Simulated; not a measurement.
# Molecular dynamics of C4H11B (part 1 of 2)

- system: C4H11B, SMILES CCBCC
- method: RKS PBE/6-31G*

The geometry comes from this level: PBE0-D4/def2-TZVP. Figures and captions count atoms from 1; the log counts them from 0 in places.

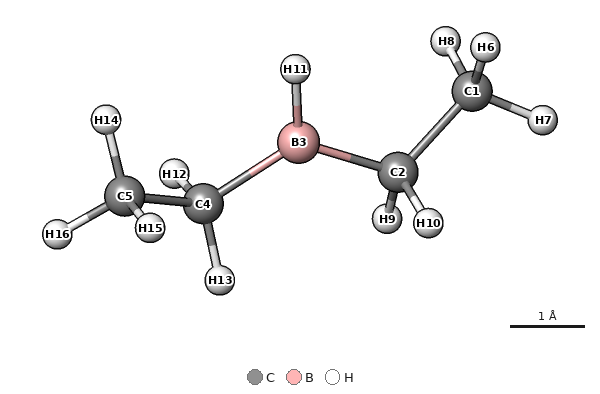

**Figure 1.** The starting structure (ball-and-stick view, seen at a tilt; atoms are numbered from 1 in the order of the input). Bond lengths as drawn: B–C 1.56 Å, B–H 1.21 Å, C–C 1.52 Å and C–H 1.09 to 1.11 Å.

Results in brief

| quantity | value |
| --- | --- |
| outcome | finished |
| mean temperature over the second half | 362 K |
| trajectory | 50 steps, 25 fs |
| ensemble | nvt_nose_hoover |
| temperature in the input | 700 K |
| time step | 0.5 fs |
| potential energy (last step) | −4995.2577 eV |
| SCF solution under orbital rotations (last step) | stable |
| largest force (length of the vector) (last step) | 2.985 eV/Å |
| dipole moment (last step) | 0.53 D |
| hardware | 4 threads of Arm Neoverse V2, 23 GiB of memory available, shared host |
| wall time | 49 s (CPU time 3.1 min) |
| peak memory | 0.51 GiB |

Notes

So short a trajectory is not equilibrated. The temperature stays far from the 700 K of the thermostat over the second half: the run isn't equilibrated.

Input file
```yaml
crystal:
  periodic: [false, false, false]
  atoms:
    - {symbol: C, position_ang: [1.482935, 1.796567, -1.255798]}
    - {symbol: C, position_ang: [1.018960, 1.015008, -0.032876]}
    - {symbol: B, position_ang: [-0.198153, 0.057311, -0.207549]}
    - {symbol: C, position_ang: [-0.415711, -1.187872, 0.704072]}
    - {symbol: C, position_ang: [-1.840211, -1.702433, 0.869732]}
    - {symbol: H, position_ang: [0.649895, 2.330644, -1.719221]}
    - {symbol: H, position_ang: [2.255180, 2.529554, -1.009046]}
    - {symbol: H, position_ang: [1.898568, 1.128733, -2.014774]}
    - {symbol: H, position_ang: [1.858960, 0.515735, 0.465089]}
    - {symbol: H, position_ang: [0.641625, 1.722510, 0.729809]}
    - {symbol: H, position_ang: [-0.999692, 0.288511, -1.079308]}
    - {symbol: H, position_ang: [0.191526, -1.955137, 0.187116]}
    - {symbol: H, position_ang: [0.082693, -1.070120, 1.674013]}
    - {symbol: H, position_ang: [-2.313831, -1.865150, -0.101453]}
    - {symbol: H, position_ang: [-2.458089, -0.981902, 1.411844]}
    - {symbol: H, position_ang: [-1.877555, -2.644458, 1.422652]}
basis:
  gaussian: {orbitals: "6-31G*"}
hamiltonian: {xc: {name: PBE}}
md: {timestep: 0.5 fs, n_steps: 50, ensemble: nvt_nose_hoover, temperature: 700, initial_velocities: maxwell_boltzmann, seed: 591}
```

Launch command:
```bash
dft run in.yaml --threads 4 --pin off --events-out ev --progress --plain --max-ram 10444MiB
```

The program's output
```
Functional definition: PBE
  name "PBE"
  cite "Perdew, Burke & Ernzerhof, Phys. Rev. Lett. 77, 3865 (1996) doi:10.1103/PhysRevLett.77.3865"
  parent pbe
  parameter kappa = 0.804
  parameter beta = 0.06672455060314922
  exchange = pbe_x(kappa = kappa, mu = beta*pi^2/3)
  correlation = pbe_c(beta = beta)
1301 factors; their error is unknown
mean field evaluation 1: about -4982.8098 eV, gradient 7.3e1 eV
mean field evaluation 2: about -4968.7733 eV, gradient 1.0e2 eV
mean field evaluation 4: about -4996.1228 eV, gradient 1.5e0 eV
mean field evaluation 8: about -4996.0329 eV, gradient 8.3e-2 eV
mean field evaluation 16: about -4996.0329 eV, gradient 5.8e-5 eV
mean field -4996.03289028 eV, -183.6008222851 hartree, gradient 5.8e-5 eV, S^2 0.000000; 0 other end points of the search recorded, 0 dependent functions left out
the calculation of the forces begins
reference -4996.03291623 eV, -183.6008232387 hartree; 20, 20 occupied and 77, 77 virtual orbitals, 1301 factors
md step     0: t =     0.00 fs  T =   700.0 K  F+E_penalty+E_count = -4996.03289028 eV  E_kin = 1.266748 eV  conserved = -4994.76614229 eV  (26 SCF iters)
these checks for a lower state are left out or cut short: starts, cluster_reference, orbital_swaps, neighbouring_geometries, increment
1301 factors; their error is unknown
mean field -4995.99651374 eV, -183.5994854721 hartree, gradient 2.0e-5 eV, S^2 0.000000; 0 other end points of the search recorded, 0 dependent functions left out
the calculation of the forces begins
reference -4995.99653977 eV, -183.5994864285 hartree; 20, 20 occupied and 77, 77 virtual orbitals, 1301 factors
md step     1: t =     0.50 fs  T =   680.6 K  F+E_penalty+E_count = -4995.99651374 eV  E_kin = 1.231654 eV  conserved = -4994.76486012 eV  (28 SCF iters)
[... from here on the SCF iterations and repeated set-up lines of each step are left out, up to the last step ...]
md step     2: t =     1.00 fs  T =   625.5 K  F+E_penalty+E_count = -4995.89455686 eV  E_kin = 1.131916 eV  conserved = -4994.76264305 eV  (29 SCF iters)
md step     3: t =     1.50 fs  T =   552.3 K  F+E_penalty+E_count = -4995.75977881 eV  E_kin = 0.999486 eV  conserved = -4994.76030256 eV  (29 SCF iters)
md step     4: t =     2.00 fs  T =   480.3 K  F+E_penalty+E_count = -4995.62768046 eV  E_kin = 0.869139 eV  conserved = -4994.75856768 eV  (29 SCF iters)
md step     5: t =     2.50 fs  T =   424.0 K  F+E_penalty+E_count = -4995.52503590 eV  E_kin = 0.767233 eV  conserved = -4994.75785662 eV  (29 SCF iters)
md step     6: t =     3.00 fs  T =   389.7 K  F+E_penalty+E_count = -4995.46326799 eV  E_kin = 0.705264 eV  conserved = -4994.75809620 eV  (29 SCF iters)
md step     7: t =     3.50 fs  T =   376.0 K  F+E_penalty+E_count = -4995.43919871 eV  E_kin = 0.680510 eV  conserved = -4994.75883327 eV  (29 SCF iters)
md step     8: t =     4.00 fs  T =   377.0 K  F+E_penalty+E_count = -4995.44154612 eV  E_kin = 0.682171 eV  conserved = -4994.75958600 eV  (29 SCF iters)
md step     9: t =     4.50 fs  T =   385.9 K  F+E_penalty+E_count = -4995.45813760 eV  E_kin = 0.698304 eV  conserved = -4994.76012887 eV  (29 SCF iters)
md step    10: t =     5.00 fs  T =   397.6 K  F+E_penalty+E_count = -4995.47962374 eV  E_kin = 0.719498 eV  conserved = -4994.76052223 eV  (29 SCF iters)
md step    11: t =     5.50 fs  T =   408.1 K  F+E_penalty+E_count = -4995.49903830 eV  E_kin = 0.738596 eV  conserved = -4994.76095954 eV  (29 SCF iters)
md step    12: t =     6.00 fs  T =   413.6 K  F+E_penalty+E_count = -4995.50933462 eV  E_kin = 0.748418 eV  conserved = -4994.76157244 eV  (29 SCF iters)
md step    13: t =     6.50 fs  T =   409.1 K  F+E_penalty+E_count = -4995.50180073 eV  E_kin = 0.740340 eV  conserved = -4994.76227016 eV  (29 SCF iters)
md step    14: t =     7.00 fs  T =   390.2 K  F+E_penalty+E_count = -4995.46779205 eV  E_kin = 0.706124 eV  conserved = -4994.76264144 eV  (29 SCF iters)
md step    15: t =     7.50 fs  T =   355.9 K  F+E_penalty+E_count = -4995.40503719 eV  E_kin = 0.644137 eV  conserved = -4994.76204215 eV  (29 SCF iters)
md step    16: t =     8.00 fs  T =   313.8 K  F+E_penalty+E_count = -4995.32668232 eV  E_kin = 0.567898 eV  conserved = -4994.76009254 eV  (29 SCF iters)
md step    17: t =     8.50 fs  T =   281.5 K  F+E_penalty+E_count = -4995.26538083 eV  E_kin = 0.509359 eV  conserved = -4994.75749336 eV  (29 SCF iters)
md step    18: t =     9.00 fs  T =   280.1 K  F+E_penalty+E_count = -4995.26132442 eV  E_kin = 0.506816 eV  conserved = -4994.75614823 eV  (46 SCF iters)
md step    19: t =     9.50 fs  T =   319.7 K  F+E_penalty+E_count = -4995.33431772 eV  E_kin = 0.578608 eV  conserved = -4994.75754672 eV  (29 SCF iters)
md step    20: t =    10.00 fs  T =   389.1 K  F+E_penalty+E_count = -4995.46303325 eV  E_kin = 0.704133 eV  conserved = -4994.76098647 eV  (29 SCF iters)
md step    21: t =    10.50 fs  T =   460.5 K  F+E_penalty+E_count = -4995.59515975 eV  E_kin = 0.833314 eV  conserved = -4994.76424854 eV  (29 SCF iters)
md step    22: t =    11.00 fs  T =   506.5 K  F+E_penalty+E_count = -4995.67946116 eV  E_kin = 0.916545 eV  conserved = -4994.76569408 eV  (29 SCF iters)
md step    23: t =    11.50 fs  T =   513.4 K  F+E_penalty+E_count = -4995.69096034 eV  E_kin = 0.929051 eV  conserved = -4994.76509673 eV  (29 SCF iters)
md step    24: t =    12.00 fs  T =   484.3 K  F+E_penalty+E_count = -4995.63590513 eV  E_kin = 0.876365 eV  conserved = -4994.76314052 eV  (29 SCF iters)
md step    25: t =    12.50 fs  T =   434.0 K  F+E_penalty+E_count = -4995.54223108 eV  E_kin = 0.785421 eV  conserved = -4994.76080317 eV  (29 SCF iters)
md step    26: t =    13.00 fs  T =   381.3 K  F+E_penalty+E_count = -4995.44467784 eV  E_kin = 0.690053 eV  conserved = -4994.75898034 eV  (29 SCF iters)
md step    27: t =    13.50 fs  T =   341.2 K  F+E_penalty+E_count = -4995.37088242 eV  E_kin = 0.617389 eV  conserved = -4994.75818580 eV  (29 SCF iters)
md step    28: t =    14.00 fs  T =   320.4 K  F+E_penalty+E_count = -4995.33325547 eV  E_kin = 0.579897 eV  conserved = -4994.75837486 eV  (29 SCF iters)
md step    29: t =    14.50 fs  T =   318.0 K  F+E_penalty+E_count = -4995.32923653 eV  E_kin = 0.575501 eV  conserved = -4994.75908080 eV  (29 SCF iters)
md step    30: t =    15.00 fs  T =   328.2 K  F+E_penalty+E_count = -4995.34794220 eV  E_kin = 0.593842 eV  conserved = -4994.75979351 eV  (29 SCF iters)
md step    31: t =    15.50 fs  T =   344.6 K  F+E_penalty+E_count = -4995.37777803 eV  E_kin = 0.623593 eV  conserved = -4994.76025756 eV  (29 SCF iters)
md step    32: t =    16.00 fs  T =   362.8 K  F+E_penalty+E_count = -4995.41056376 eV  E_kin = 0.656539 eV  conserved = -4994.76051270 eV  (29 SCF iters)
md step    33: t =    16.50 fs  T =   379.9 K  F+E_penalty+E_count = -4995.44134636 eV  E_kin = 0.687531 eV  conserved = -4994.76075623 eV  (29 SCF iters)
md step    34: t =    17.00 fs  T =   393.5 K  F+E_penalty+E_count = -4995.46578857 eV  E_kin = 0.712043 eV  conserved = -4994.76117378 eV  (29 SCF iters)
md step    35: t =    17.50 fs  T =   400.0 K  F+E_penalty+E_count = -4995.47765923 eV  E_kin = 0.723796 eV  conserved = -4994.76180860 eV  (29 SCF iters)
md step    36: t =    18.00 fs  T =   394.8 K  F+E_penalty+E_count = -4995.46849216 eV  E_kin = 0.714512 eV  conserved = -4994.76245854 eV  (29 SCF iters)
md step    37: t =    18.50 fs  T =   374.3 K  F+E_penalty+E_count = -4995.43093603 eV  E_kin = 0.677318 eV  conserved = -4994.76262814 eV  (29 SCF iters)
md step    38: t =    19.00 fs  T =   339.3 K  F+E_penalty+E_count = -4995.36619556 eV  E_kin = 0.614016 eV  conserved = -4994.76169822 eV  (29 SCF iters)
md step    39: t =    19.50 fs  T =   300.0 K  F+E_penalty+E_count = -4995.29244960 eV  E_kin = 0.542907 eV  conserved = -4994.75953181 eV  (29 SCF iters)
md step    40: t =    20.00 fs  T =   275.4 K  F+E_penalty+E_count = -4995.24515349 eV  E_kin = 0.498354 eV  conserved = -4994.75722879 eV  (29 SCF iters)
md step    41: t =    20.50 fs  T =   283.8 K  F+E_penalty+E_count = -4995.25954771 eV  E_kin = 0.513656 eV  conserved = -4994.75676357 eV  (29 SCF iters)
md step    42: t =    21.00 fs  T =   328.6 K  F+E_penalty+E_count = -4995.34224456 eV  E_kin = 0.594618 eV  conserved = -4994.75900014 eV  (29 SCF iters)
md step    43: t =    21.50 fs  T =   391.8 K  F+E_penalty+E_count = -4995.45945181 eV  E_kin = 0.708938 eV  conserved = -4994.76249461 eV  (29 SCF iters)
md step    44: t =    22.00 fs  T =   445.0 K  F+E_penalty+E_count = -4995.55759597 eV  E_kin = 0.805320 eV  conserved = -4994.76498063 eV  (29 SCF iters)
md step    45: t =    22.50 fs  T =   466.7 K  F+E_penalty+E_count = -4995.59647917 eV  E_kin = 0.844639 eV  conserved = -4994.76534850 eV  (29 SCF iters)
md step    46: t =    23.00 fs  T =   451.8 K  F+E_penalty+E_count = -4995.56709040 eV  E_kin = 0.817506 eV  conserved = -4994.76391806 eV  (29 SCF iters)
md step    47: t =    23.50 fs  T =   409.9 K  F+E_penalty+E_count = -4995.48830251 eV  E_kin = 0.741743 eV  conserved = -4994.76168159 eV  (29 SCF iters)
md step    48: t =    24.00 fs  T =   358.4 K  F+E_penalty+E_count = -4995.39242575 eV  E_kin = 0.648615 eV  conserved = -4994.75965089 eV  (29 SCF iters)
md step    49: t =    24.50 fs  T =   313.7 K  F+E_penalty+E_count = -4995.30968458 eV  E_kin = 0.567676 eV  conserved = -4994.75849246 eV  (29 SCF iters)
these checks for a lower state are left out or cut short: starts, cluster_reference, orbital_swaps, neighbouring_geometries, increment
1301 factors; their error is unknown
mean field -4995.25771648 eV, -183.5723351733 hartree, gradient 2.2e-5 eV, S^2 0.000000; 0 other end points of the search recorded, 0 dependent functions left out
the calculation of the forces begins
reference -4995.25774302 eV, -183.5723361488 hartree; 20, 20 occupied and 77, 77 virtual orbitals, 1301 factors
1301 factors; their error is unknown
mean field evaluation 416: about -4995.2577 eV, gradient 2.9e-5 eV
mean field -4995.25771648 eV, -183.5723351733 hartree, gradient 2.2e-5 eV, S^2 0.000000; 1 other end points of the search recorded, 0 dependent functions left out
the calculation of the forces begins
reference -4995.25774302 eV, -183.5723361488 hartree; 20, 20 occupied and 77, 77 virtual orbitals, 1301 factors
md step    50: t =    25.00 fs  T =   285.4 K  F+E_penalty+E_count = -4995.25771648 eV  E_kin = 0.516452 eV  conserved = -4994.75833772 eV  (47 SCF iters)
```
